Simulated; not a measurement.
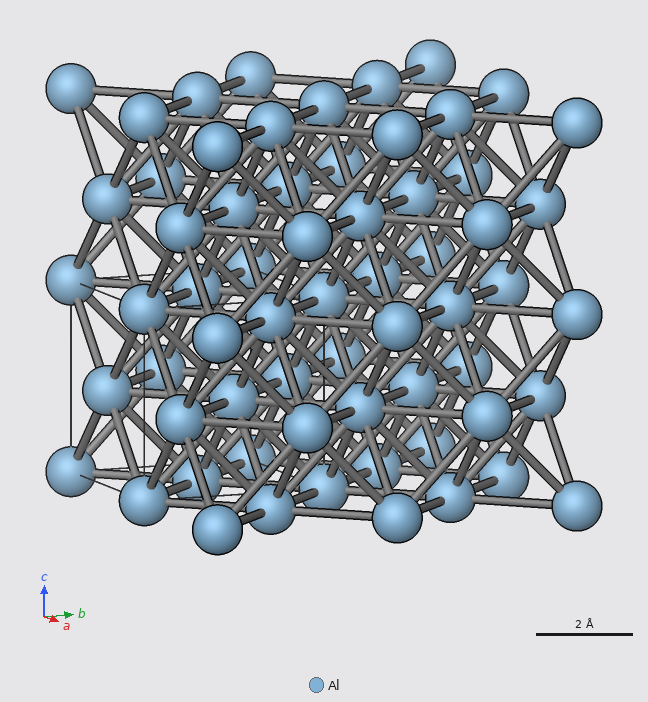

Figure 1. The input geometry (ball-and-stick view of the cell 4 times as large as that of the calculation, set on its symmetry axes, repeated 2 × 2 × 2, seen slightly off an axis). An atom can appear more than once, as a periodic image. Near neighbours in the periodic cell (some may lie outside the picture): Al has 12 Al at 2.86 Å.

Run report: Al, single-point calculation

Al (Fm-3m, 1 atom in the cell), computed with DFT PBEsol, scalar-relativistic, plane waves, PAW, PAW set soft_1, no spin polarisation.

The structure derives from an entry of the Crystallography Open Database.

### Input
```yaml
crystal:
  lattice:
    - [0.0, 2.02398, 2.02398]
    - [2.02398, 0.0, 2.02398]
    - [2.02398, 2.02398, 0.0]
  atoms:
    - { symbol: Al, position: [0.0, 0.0, 0.0] }
basis:
  ecutwfc: 420
kpoints:
  mp_grid: { grid: [8, 8, 8] }
hamiltonian:
  xc: pbesol
  pseudopotentials: { kind: paw, paw: { folder: soft_1 } }
scf:
  occupations: { method: gaussian, width: 0.1 }
output:
  forces: true
  stress: true
  eigenvalues: true
```

Machine: 1 thread of Arm Neoverse V2, 24 GiB of memory available, shared host.

Launched with:
```bash
dft run input.yaml --threads 1 --pin off --max-ram 3072MiB --backend cpu --events-out ev --progress --plain --runs-dir out
```

### Output
```
Warning: [file] the record states the generating functional pbe (its physics header spells it `PBE`), which answers neither for hamiltonian.xc's functional nor for the pbesol family's — results may be inconsistent (PPs are generated against a specific XC)
Engine: dft, aarch64-unknown-linux-gnu
Pseudopotentials: kind: paw
Pseudopotential: Al, paw, valence charge 3, recommended cutoff 420 eV (normal), [file]
Functional definition: PBEsol
  exchange = pbesol_x
  correlation = pbesol_c
Crystal: 1 atoms, lattice volume = 16.582 Å³
Basis set: ecut = 420 eV, 331 PW (Γ), exchange–correlation on 40×40×40 points (8 copies of the dense FFT grid, shifted against one another)
Bands: 6, of which v1, the nominal top of the filled ones, is band 2 counted from 1 (1 counted from 0)
Symmetry: 48 space group operations
Space group: Fm-3m (ITA 225), of the structure as read, at distance tolerance 2.6e-5 Å
k-points: 29 of 512
Non-local potential: Al, projectors of the file, l = 0: 2, l = 1: 2, l = 2: 1
PAW form: soft (Blöchl's): semilocal exchange-correlation on the pseudo side does not see the compensation charge
PAW frozen core: Al, regenerated for the run's functional, and the local potential with it (the file was generated under x = pbe(κ = 0.804, μ = 0.2195149727645171), c = pbe(β = 0.06672455060314922))
PAW one-centre angular grid: Al, 110 points (default); XC on 64 Gauss nodes
Initial density: superposition of atomic densities (chi_scale 0.1, normalization cell)
Initial wavefunctions: pseudopotential atomic-orbital guess
Functional: x = pbesol(κ = 0.804, μ = 0.12345679012345678), c = pbesol(β = 0.046)
SCF iter   1: F=—  HF=-524.589423 eV  |F-HF|=—  |Δ(HF+E_count)|=         —  Δρ=2.28e-2  dr2=9.13e-2  ethr=3.10e-3  ⟨swp⟩=4.2  Hψ=1467  notcnv=0
preconditioner: auto → none  [insulator: Δε(μ)=0.459 eV  Ē_g=13.171 eV  σ=0.100 eV  W_gap=0.85  n_scr=0 (ndim 8)  ℏωp=15.8 eV  f_vac=0.000  D(μ)=0.63/eV (n_scr^D=0)  ε∞_Penn≈2.4]
SCF iter   2: F=—  HF=-524.555085 eV  |F-HF|=—  |Δ(HF+E_count)|=   3.43e-2  Δρ=1.09e-2  dr2=2.07e-2  ethr=3.04e-3  ⟨swp⟩=1.0  Hψ=406  notcnv=0
SCF iter   3: F=—  HF=-524.541891 eV  |F-HF|=—  |Δ(HF+E_count)|=   1.32e-2  Δρ=2.05e-4  dr2=6.96e-6  ethr=6.88e-4  ⟨swp⟩=1.4  Hψ=171  notcnv=0  defer=12
SCF iter   4: F=—  HF=-524.541887 eV  |F-HF|=—  |Δ(HF+E_count)|=   4.46e-6  Δρ=1.77e-5  dr2=4.97e-8  ethr=3.33e-9  ⟨swp⟩=7.3  Hψ=1031  notcnv=0
SCF iter   5: F=-524.541887 eV  HF=-524.541887 eV  |F-HF|=1.28e-11  |Δ(HF+E_count)|=   4.87e-8  Δρ=1.84e-6  dr2=1.92e-10  ethr=1.66e-9  ⟨swp⟩=1.5  Hψ=463  notcnv=0
SCF 1 converged in 5 iterations: F = -524.541887 eV  dr2 = 1.92e-10
  greatest PAW one-centre occupation: 0.448 electrons in one spin orbital (limit 2), on the Al atom at site 0 (counted from 0), in its partial waves of l = 0
```

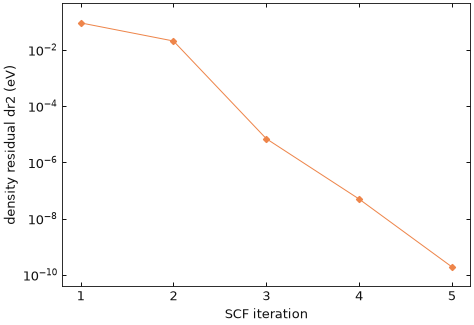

Figure 2. Convergence of the self-consistent field: density residual dr2 against the SCF iteration. The residual falls at every step.

```
SCF converged after 5 iterations
Free energy (F): -524.541887 eV
Harris-Foulkes:  -524.541887 eV  (|F-HF|=1.28e-11)
Internal energy: -524.538756 eV  (E = F + TS)
E sigma→0 (E₀):  -524.540321 eV
Entropy (-TS):   -0.003131 eV (-3.131 meV/atom)
Fermi energy:    7.880927 eV
--- Per-component energies (eV) ---
  E_band       = 10.267958
  E_kinetic    = 22.491616
  E_local      = 10.275080  (includes V_loc(G=0)·N_el)
  E_nonlocal   = 10.043508
  E_hartree    = 0.103424
  E_xc         = -37.376708
  E_vxc        = -29.310468  (∫ρ·V_xc dr)
  E_paw        = -456.701856  (= ΣΔE_a)
  E_vpaw       = -3.438631  (= ΣTr[D̂ρ^β])
  E_aug_tail   = -0.000003  (compensation charges beyond the density's cutoff)
  E_ewald      = -73.392955
  E_core_change = 0.019139  (= ΣΔE_core)
  E_smearing   = -0.003131  (= −TS)
  E_closure    = -0.000000  (closes the sum)
  Σ components = -524.541887   (vs F -524.541887, Δ=0.00e0)
--- Forces (eV/Å), atoms counted from 1 ---
  atom   1  Al     0.00000000     0.00000000    -0.00000000
  max |Σ_I F_I| component: 9.24e-33 eV/Å
--- Stress (GPa, compression-positive) ---
       -1.852105      -0.000000       0.000000
       -0.000000      -1.852105       0.000000
       -0.000000       0.000000      -1.852105
  P = ⅓ Tr σ = -1.8521 GPa (-18.521 kbar)
--- Band table (eV; the first three rows and the last of 29) ---
  k-point 0: bands = ["-3.2606", "20.3141", "20.3141", "20.3141", "21.8358", "21.8358"]
  k-point 1: bands = ["-2.8382", "16.0830", "19.3981", "19.3981", "22.4649", "23.3349"]
  k-point 2: bands = ["-1.5786", "11.2427", "18.6456", "18.6456", "22.1105", "22.4386"]
  k-point 28: bands = ["6.9902", "6.9902", "7.9857", "8.9037", "23.5201", "23.5201"]
```

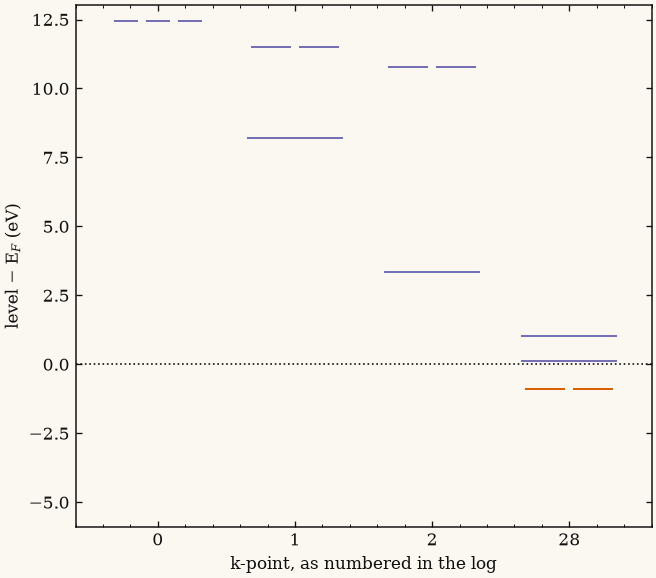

Figure 3. Kohn–Sham levels near the Fermi level (dotted) at the few k-points that the log prints; levels within 0.02 eV of each other stand side by side. The system is metallic on the full mesh.

### Summary

- outcome: converged
- space group (tolerance 0.01 Å): Fm-3m (225)
- electrons treated: 3
- free energy: −524.5419 eV
- Fermi energy: 7.881 eV
- gap on the k-point mesh: none (metallic)
- pressure: −1.85 GPa
- largest force (length of the vector): under 0.001 eV/Å
- peak memory: 0.23 GiB

### Remarks

Warnings of the run: the PAW datasets were made with another functional.
